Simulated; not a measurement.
# Vibrational modes of KTaO₃

KTaO₃ (space group Pm3̄m, No. 221), a = 3.951 Å. Drawn are two of the zone-centre modes. The arrows give direction and relative size of each atom's displacement. Modes computed with LDA by linear response, at the computed lattice constants.

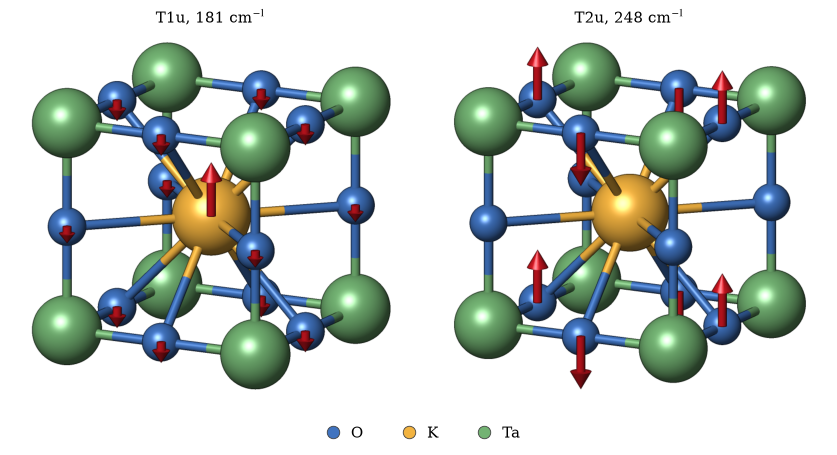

The T1u mode at 181 cm⁻¹ is threefold, so the motion can also point elsewhere; in it K has 81 % of the kinetic energy. The T2u mode at 248 cm⁻¹ is threefold, so the motion can also point elsewhere; in it only O atoms move.

The lowest polar modes of KTaO₃ at the zone centre depend strongly on volume, functional and k-points, so their values here are no measure of the real ones.

The run (DFPT phonons, LDA, KTaO3, 5 atoms, k-mesh 22×22×22, cutoff 420 eV) took 5.1 min on 4 threads of Arm Neoverse V2, shared host.
